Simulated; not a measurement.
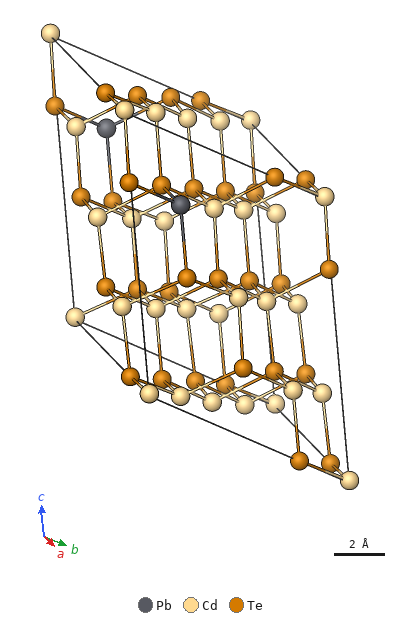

Fig. 1: The structure as given in the input (ball-and-stick view of the cell of the calculation, seen slightly off an axis). An atom can appear more than once, as a periodic image.

# Single-point calculation, with input and output: Cd15PbTe16 (charge +2)

Cd15PbTe16 (defect cell, 32 atoms in the cell, total charge +2), computed with DFT, PBE, plane waves, PAW, no spin polarisation.

The structure derives from a Materials Project entry.

### The input
```yaml
crystal:
  lattice:
    - [-6.6192623106, 6.6192623106, 6.6192623106]
    - [6.6192623106, -6.6192623106, 6.6192623106]
    - [6.6192623106, 6.6192623106, -6.6192623106]
  atoms:
    - { symbol: Pb, position: [0.0, 0.25, 0.75] }
    - { symbol: Cd, position: [0.0, 0.5088978867, 0.5022037801] }
    - { symbol: Cd, position: [0.0, 0.75, 0.25] }
    - { symbol: Cd, position: [0.2588978867, 0.0022037801, 0.75] }
    - { symbol: Cd, position: [0.0, 0.0022037801, 0.0088978867] }
    - { symbol: Cd, position: [0.2588978867, 0.25, 0.5022037801] }
    - { symbol: Cd, position: [0.2477962199, 0.4977962199, 0.2566941066] }
    - { symbol: Cd, position: [0.5, 0.75, 0.75] }
    - { symbol: Cd, position: [0.2477962199, 0.7566941066, -0.0022037801] }
    - { symbol: Cd, position: [0.4933058934, -0.0088978867, 0.4911021133] }
    - { symbol: Cd, position: [0.5, 0.25, 0.25] }
    - { symbol: Cd, position: [0.7522037801, 0.5088978867, 0.75] }
    - { symbol: Cd, position: [0.5066941066, 0.4977962199, -0.0022037801] }
    - { symbol: Cd, position: [0.7411021133, 0.7433058934, 0.4911021133] }
    - { symbol: Cd, position: [0.7411021133, -0.0088978867, 0.2433058934] }
    - { symbol: Cd, position: [0.7522037801, 0.25, 0.0088978867] }
    - { symbol: Te, position: [0.2575258439, 0.5075258439, 0.0075258439] }
    - { symbol: Te, position: [0.251004907, 0.7512699617, 0.75] }
    - { symbol: Te, position: [0.2502650547, -0.001004907, 0.498995093] }
    - { symbol: Te, position: [0.5012699617, 0.25, 0.001004907] }
    - { symbol: Te, position: [0.251004907, 0.25, 0.2512699617] }
    - { symbol: Te, position: [0.5012699617, 0.501004907, 0.75] }
    - { symbol: Te, position: [0.4987300383, 0.7487300383, 0.4997349453] }
    - { symbol: Te, position: [0.748995093, -0.001004907, 0.0002650547] }
    - { symbol: Te, position: [0.4987300383, -0.0002650547, 0.2487300383] }
    - { symbol: Te, position: [0.7424741561, 0.25, 0.75] }
    - { symbol: Te, position: [0.748995093, 0.5002650547, 0.498995093] }
    - { symbol: Te, position: [0.0, 0.7512699617, 0.001004907] }
    - { symbol: Te, position: [0.7497349453, 0.7487300383, 0.2487300383] }
    - { symbol: Te, position: [0.0, -0.0075258439, 0.75] }
    - { symbol: Te, position: [0.0, 0.25, 0.4924741561] }
    - { symbol: Te, position: [0.0, 0.501004907, 0.2512699617] }
  host:
    lattice:
      - [0.0, 3.3096311553, 3.3096311553]
      - [3.3096311553, 0.0, 3.3096311553]
      - [3.3096311553, 3.3096311553, 0.0]
    atoms:
      - { symbol: Cd, position: [0.0, 0.0, 0.0] }
      - { symbol: Te, position: [0.25, 0.25, 0.25] }
total_charge: 2
basis:
  ecutwfc: 420
  xc_grid: 2
kpoints:
  mp_grid: { grid: [2, 2, 2], shift: [0.5, 0.5, 0.5] }
hamiltonian:
  xc: pbe
scf:
  occupations: { method: gaussian, width: 0.01 }
  initial_density: { chi_scale: 0.1 }
  convergence: { dr2_threshold: 1.0e-08 }
output:
  forces: true
  eigenvalues: true
```

Run on 4 threads of Intel Xeon @ 2.50GHz (Skylake/Cascade Lake), 189 GiB of memory available, shared host.

Command:
```bash
dft run input.yaml --threads 4 --pin off --max-ram 10240MiB --backend cpu --events-out ev --progress --plain --runs-dir out
```

### The program's output
```
Engine: dft, x86_64-unknown-linux-gnu
Pseudopotentials: kind: paw
Pseudopotential: Pb, paw, valence charge 14, recommended cutoff 420 eV (normal), Pb.paw
Pseudopotential: Cd, paw, valence charge 20, recommended cutoff 420 eV (normal), Cd.paw
Pseudopotential: Te, paw, valence charge 16, recommended cutoff 420 eV (normal), Te.paw
Functional definition: PBE
  parameter kappa = 0.804
  parameter beta = 0.06672455060314922
  exchange = pbe_x(kappa = kappa, mu = beta*pi^2/3)
  correlation = pbe_c(beta = beta)
Crystal: 32 atoms, lattice volume = 1160.082 Å³
Basis set: ecut = 420 eV, 22663 PW (Γ), exchange–correlation on 160×160×160 points (8 copies of the dense FFT grid, shifted against one another)
Bands: 341, of which v1, the nominal top of the filled ones, is band 284 counted from 1 (283 counted from 0)
Symmetry: 24 space group operations
Space group: I-43m (ITA 217), of the structure as read, at distance tolerance 1.1e-4 Å
k-points: 2 of 8 (time reversal used)
Non-local potential: Pb, projectors of the file, l = 0: 2, l = 1: 2, l = 2: 2, l = 3: 2
Non-local potential: Cd, projectors of the file, l = 0: 3, l = 1: 2, l = 2: 2, l = 3: 1
Non-local potential: Te, projectors of the file, l = 0: 2, l = 1: 2, l = 2: 2, l = 3: 2
PAW form: soft (Blöchl's): semilocal exchange-correlation on the pseudo side does not see the compensation charge
PAW one-centre angular grid: Pb, 590 points (default); XC on 64 Gauss nodes
PAW one-centre angular grid: Cd, 590 points (default); XC on 64 Gauss nodes
PAW one-centre angular grid: Te, 590 points (default); XC on 64 Gauss nodes
Initial density: superposition of atomic densities (chi_scale 0.1, normalization cell, long waves kept (reshape's long-wave potential 0.23 eV rms))
Initial wavefunctions: pseudopotential atomic-orbital guess
Functional: x = pbe(κ = 0.804, μ = 0.2195149727645171), c = pbe(β = 0.06672455060314922)
SCF iter   1: F=—  HF=-247436.849737 eV  |F-HF|=—  |Δ(HF+E_count)|=         —  Δρ=3.43e-2  dr2=2.45e1  ethr=3.10e-3  ⟨swp⟩=6.0  Hψ=2432  notcnv=0  defer=32
preconditioner: auto → Resta (q_TF=auto, 2.422 Å⁻¹)  ε∞=3.6  [insulator: Δε(μ)=1.431 eV  Ē_g=11.584 eV  σ=0.010 eV  W_gap=1.00  n_scr=320 (ndim 8)  ℏωp=18.5 eV  f_vac=0.171  D(μ)=0.00/eV (n_scr^D=0)  ε∞_Penn≈3.6]
SCF iter   2: F=—  HF=-247430.720046 eV  |F-HF|=—  |Δ(HF+E_count)|=    6.13e0  Δρ=1.04e-2  dr2=2.30e0  ethr=3.10e-3  ⟨swp⟩=3.0  Hψ=1091  notcnv=0  defer=103
SCF iter   3: F=—  HF=-247430.355142 eV  |F-HF|=—  |Δ(HF+E_count)|=   3.65e-1  Δρ=4.66e-3  dr2=3.31e-1  ethr=4.05e-4  ⟨swp⟩=3.0  Hψ=1060  notcnv=0  defer=80
automatic band count: iteration 3 solves 329 bands in place of 341: the levels show a gap, and the empty bands left out lie too high to hold charge; the band table lists the bands solved (type scf.n_extra_bands for more)
SCF iter   4: F=—  HF=-247430.353486 eV  |F-HF|=—  |Δ(HF+E_count)|=   1.66e-3  Δρ=1.22e-3  dr2=2.35e-2  ethr=5.83e-5  ⟨swp⟩=3.0  Hψ=1066  notcnv=0  defer=80
SCF iter   5: F=—  HF=-247430.364168 eV  |F-HF|=—  |Δ(HF+E_count)|=   1.07e-2  Δρ=3.89e-4  dr2=3.02e-3  ethr=4.15e-6  ⟨swp⟩=2.5  Hψ=879  notcnv=0  defer=80
SCF iter   6: F=—  HF=-247430.368612 eV  |F-HF|=—  |Δ(HF+E_count)|=   4.44e-3  Δρ=1.42e-4  dr2=3.97e-4  ethr=5.33e-7  ⟨swp⟩=2.5  Hψ=1038  notcnv=0  defer=80
SCF iter   7: F=—  HF=-247430.369281 eV  |F-HF|=—  |Δ(HF+E_count)|=   6.69e-4  Δρ=4.47e-5  dr2=3.12e-5  ethr=6.99e-8  ⟨swp⟩=2.0  Hψ=1034  notcnv=0  defer=80
SCF iter   8: F=—  HF=-247430.370045 eV  |F-HF|=—  |Δ(HF+E_count)|=   7.64e-4  Δρ=1.54e-5  dr2=2.49e-6  ethr=5.49e-9  ⟨swp⟩=2.0  Hψ=1066  notcnv=0  defer=80
SCF iter   9: F=—  HF=-247430.370053 eV  |F-HF|=—  |Δ(HF+E_count)|=   8.23e-6  Δρ=3.62e-6  dr2=2.35e-7  ethr=4.38e-10  ⟨swp⟩=2.0  Hψ=1026  notcnv=0  defer=80
SCF iter  10: F=—  HF=-247430.370054 eV  |F-HF|=—  |Δ(HF+E_count)|=   4.63e-7  Δρ=1.39e-6  dr2=3.76e-8  ethr=4.14e-11  ⟨swp⟩=2.0  Hψ=1026  notcnv=0  defer=80
SCF iter  11: F=-247430.370054 eV  HF=-247430.370054 eV  |F-HF|=9.37e-9  |Δ(HF+E_count)|=   6.89e-8  Δρ=5.51e-7  dr2=6.46e-9  ethr=1.76e-12  ⟨swp⟩=13.0  Hψ=3289  notcnv=0
SCF 1 converged in 11 iterations: F = -247430.370054 eV  dr2 = 6.46e-9
  greatest PAW one-centre occupation: 1.000 electrons in one spin orbital (limit 2), on the Cd atom at site 9 (counted from 0), in its partial waves of l = 0
```

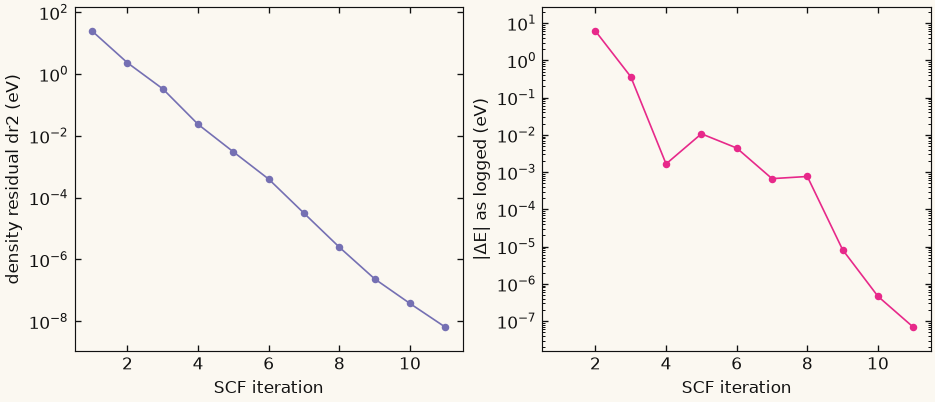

Fig. 2: Convergence of the self-consistent field: density residual dr2 and size of the energy change against the SCF iteration. The residual falls at every step.

```
SCF converged after 11 iterations
Free energy (F): -247430.370054 eV
Harris-Foulkes:  -247430.370054 eV  (|F-HF|=9.37e-9)
Internal energy: -247430.370054 eV  (E = F + TS)
E sigma→0 (E₀):  -247430.370054 eV
Fermi energy:    6.513807 eV
--- Per-component energies (eV) ---
  E_band       = -12596.726446
  E_kinetic    = 10719.014297
  E_local      = -86610.446741  (includes V_loc(G=0)·N_el)
  E_nonlocal   = -4113.545278
  E_hartree    = 43513.544071
  E_xc         = -4833.817435
  E_vxc        = -5087.774135  (∫ρ·V_xc dr)
  E_paw        = -146259.646536  (= ΣΔE_a)
  E_vpaw       = -14531.063943  (= ΣTr[D̂ρ^β])
  E_aug_tail   = -0.002616  (compensation charges beyond the density's cutoff)
  E_ewald      = -59845.469817
  E_smearing   = -0.000000  (= −TS)
  E_closure    = -0.000000  (closes the sum)
  E_deformation_potential = 23.870645  (in the stress; not in F)
  Σ components = -247430.370054   (vs F -247430.370054, Δ=0.00e0)
--- Forces (eV/Å), atoms counted from 1 ---
  atom   1  Pb    -0.00000000     0.00000000    -0.00000000
  atom   2  Cd    -0.00221878     0.00605802    -0.00605802
  atom   3  Cd     0.00000000    -0.00000000     0.00000000
  atom   4  Cd     0.00605802    -0.00605802    -0.00221878
  atom   5  Cd    -0.00221878    -0.00605802     0.00605802
  atom   6  Cd     0.00605802    -0.00221878    -0.00605802
  atom   7  Cd    -0.00605802    -0.00605802     0.00221878
  atom   8  Cd     0.00000000    -0.00000000     0.00000000
  atom   9  Cd    -0.00605802     0.00221878    -0.00605802
  atom  10  Cd     0.00221878     0.00605802     0.00605802
  atom  11  Cd     0.00000000     0.00000000    -0.00000000
  atom  12  Cd    -0.00605802     0.00605802    -0.00221878
  atom  13  Cd     0.00221878    -0.00605802    -0.00605802
  atom  14  Cd     0.00605802     0.00221878     0.00605802
  atom  15  Cd     0.00605802     0.00605802     0.00221878
  atom  16  Cd    -0.00605802    -0.00221878     0.00605802
  atom  17  Te    -0.02093107    -0.02093107    -0.02093107
  atom  18  Te     0.00067057    -0.00067057    -0.01190535
  atom  19  Te     0.01190535     0.00067057     0.00067057
  atom  20  Te    -0.00067057    -0.01190535     0.00067057
  atom  21  Te     0.00067057    -0.01190535    -0.00067057
  atom  22  Te    -0.00067057     0.00067057    -0.01190535
  atom  23  Te    -0.00067057    -0.00067057     0.01190535
  atom  24  Te     0.00067057     0.00067057     0.01190535
  atom  25  Te    -0.00067057     0.01190535    -0.00067057
  atom  26  Te    -0.02093107     0.02093107     0.02093107
  atom  27  Te     0.00067057     0.01190535     0.00067057
  atom  28  Te    -0.01190535    -0.00067057     0.00067057
  atom  29  Te     0.01190535    -0.00067057    -0.00067057
  atom  30  Te     0.02093107    -0.02093107     0.02093107
  atom  31  Te     0.02093107     0.02093107    -0.02093107
  atom  32  Te    -0.01190535     0.00067057    -0.00067057
  max |Σ_I F_I| component: 7.16e-18 eV/Å
--- Band table (eV) ---
  k-point 0: bands = ["-95.2890", "-95.2890", "-95.2890", "-95.2890", "-95.2890", "-95.2890", "-95.2890", "-95.2890", "-95.2890", "-95.2890", ... 119 levels left out ..., "-29.2103", "-29.2103", "-29.2103", "-29.2102", "-29.2102", "-29.2101", "-29.2101", "-29.2101", "-29.2101", "-29.2101", "-29.2101", "-10.4835", "-10.4835", "-10.4835", "-10.4293", "-10.4293", "-4.6150", "-4.0653", "-4.0653", "-4.0653", "-3.9134", "-3.9134", "-3.9134", "-3.8571", "-3.7855", "-3.7855", "-3.7855", "-3.7846", "-3.7846",
      "-3.7843", "-3.7843", "-3.7843", "-1.5859", "-1.3604", "-1.3604", "-1.3593", "-1.3593", "-1.3593", "-1.3465", "-1.3465", "-1.3465", "-1.3114", "-1.3114", "-1.3114", "-1.3106", "-1.3106", "-1.3106", "-1.3048", "-1.2989", "-1.2989", "-1.2989", "-1.2977", "-1.2977", "-1.2808", "-1.2808", "-1.2808", "-1.2745", "-1.2745", "-1.2733", "-1.2696", "-1.2696", "-1.2696", "-1.2274", "-1.2274", "-1.2274", "-1.2114", "-1.2114", "-1.2114", "-1.2110",
      "-1.1932", "-1.1932", "-1.1932", "-1.1910", "-1.1910", "-1.1910", "-1.1871", "-1.1871", "-1.1708", "-1.1708", "-1.1708", "-1.1704", "-1.1704", "-1.1704", "-1.1673", "-1.1673", "-1.1572", "-1.1572", "-1.1572", "-1.1571", "-1.1155", "-1.1155", "-1.1155", "-1.1143", "-1.1143", "-1.1143", "-1.0439", "-0.9841", "-0.9841", "-0.9841", "-0.7900", "-0.7900", "-0.7900", "-0.7875", "-0.7875", "-0.7875", "-0.7821", "-0.7821", "-0.5395", "2.8113",
      "2.8113", "2.8113", "2.8590", "2.8590", "2.8661", "2.8661", "2.8661", "2.8932", "2.8932", "2.8932", "3.8847", "3.9721", "3.9721", "3.9721", "4.3336", "4.3336", "4.3336", "4.7298", "4.7601", "4.7601", "4.7854", "4.7854", "4.7854", "4.8034", "4.8034", "4.8034", "5.2295", "5.2295", "5.2295", "5.3834", "5.3834", "5.3834", "5.4382", "5.4414", "5.4414", "5.4758", "5.4758", "5.4758", "6.1019", "6.1019",
      "6.1019", "6.2834", "6.2834", "6.2953", "6.2953", "6.2953", "6.7321", "8.4823", "8.4823", "8.4823", "8.8834", "9.2667", "9.2667", "9.2667", "9.6199", "9.6199", "9.6199", "9.6322", "9.6322", "9.6322", "9.6379", "9.6379", "10.4098", "10.4098", "10.4098", "10.8043", "11.0849", "11.0849", "11.0849", "11.1020", "11.1020", "11.1808", "11.1808", "11.1808", "11.4655", "11.4655", "11.4655", "11.8525", "11.8728", "11.8728",
      "11.8728", "11.8917", "11.8917", "11.9027", "11.9027", "11.9027", "12.5289", "12.5289", "12.5289", "12.7157", "12.7157"]
  k-point 1: bands = ["-95.2890", "-95.2890", "-95.2890", "-95.2890", "-95.2890", "-95.2890", "-95.2890", "-95.2890", "-95.2890", "-95.2890", ... 119 levels left out ..., "-29.2102", "-29.2102", "-29.2102", "-29.2102", "-29.2102", "-29.2102", "-29.2102", "-29.2102", "-29.2101", "-29.2101", "-29.2101", "-10.4835", "-10.4835", "-10.4835", "-10.4293", "-10.4293", "-4.6182", "-4.0880", "-4.0298", "-4.0298", "-3.9523", "-3.9168", "-3.8743", "-3.8743", "-3.8621", "-3.8170", "-3.7922", "-3.7922", "-3.7906",
      "-3.7629", "-3.7433", "-3.7433", "-1.5860", "-1.3659", "-1.3659", "-1.3455", "-1.3419", "-1.3397", "-1.3397", "-1.3380", "-1.3336", "-1.3336", "-1.3302", "-1.3294", "-1.3213", "-1.3206", "-1.3205", "-1.3205", "-1.3123", "-1.2976", "-1.2954", "-1.2944", "-1.2944", "-1.2908", "-1.2817", "-1.2806", "-1.2806", "-1.2746", "-1.2746", "-1.2710", "-1.2572", "-1.2556", "-1.2556", "-1.2358", "-1.2151", "-1.2136", "-1.2136", "-1.2091", "-1.1931",
      "-1.1931", "-1.1913", "-1.1812", "-1.1799", "-1.1781", "-1.1756", "-1.1756", "-1.1742", "-1.1717", "-1.1713", "-1.1713", "-1.1700", "-1.1694", "-1.1694", "-1.1663", "-1.1646", "-1.1646", "-1.1519", "-1.1318", "-1.1318", "-1.1234", "-1.1221", "-1.1161", "-1.1149", "-1.1140", "-1.1126", "-1.0741", "-1.0593", "-0.9654", "-0.9331", "-0.9331", "-0.8707", "-0.8062", "-0.7782", "-0.7782", "-0.7260", "-0.6999", "-0.6999", "-0.5799", "2.7004",
      "2.7544", "2.7852", "2.7888", "2.7888", "2.8481", "2.8481", "2.8687", "2.8814", "3.0531", "3.5534", "3.6567", "3.6567", "3.7698", "4.1291", "4.1340", "4.1340", "4.4146", "4.5712", "4.7109", "4.7109", "4.7720", "5.0132", "5.0132", "5.0360", "5.1726", "5.2360", "5.2360", "5.2724", "5.3062", "5.3224", "5.3224", "5.3527", "5.3527", "5.3627", "5.3660", "5.3916", "5.7977", "5.8184", "5.8184", "5.8948",
      "5.9349", "5.9349", "5.9428", "5.9853", "6.2911", "6.2911", "6.9010", "8.5590", "8.8819", "9.0169", "9.0169", "9.2262", "9.3954", "9.4299", "9.4299", "9.6138", "9.6254", "9.6914", "9.6914", "9.8402", "9.9297", "10.0537", "10.1392", "10.1392", "10.2202", "10.3180", "10.4282", "10.4282", "10.6862", "10.7821", "11.0667", "11.2462", "11.2462", "11.5842", "11.6198", "11.6198", "11.6495", "11.6701", "11.7607", "11.7607",
      "11.8611", "11.9918", "11.9918", "12.0533", "12.0961", "12.0961", "12.1412", "12.1866", "12.1916", "12.1996", "12.2237"]
```

### Summary

| quantity | value |
| --- | --- |
| outcome | converged |
| electrons treated | 568 |
| free energy | −247430.3701 eV |
| Fermi energy | 6.514 eV |
| gap on the k-point mesh | 0.44 eV |
| largest force (length of the vector) | 0.036 eV/Å |
| wall time | 60 s (CPU time 3.8 min) |
| peak memory | 3.7 GiB |

### Remarks

Settings chosen away from the usual ones: scf.initial_density.chi_scale set to 0.1; scf.convergence.dr2_threshold set to 1e-08. The cell is charged and computed with a neutralising background, so its energy and pressure depend on the cell and aren't those of a real crystal. Spin–orbit coupling is left out, which matters for Pb.
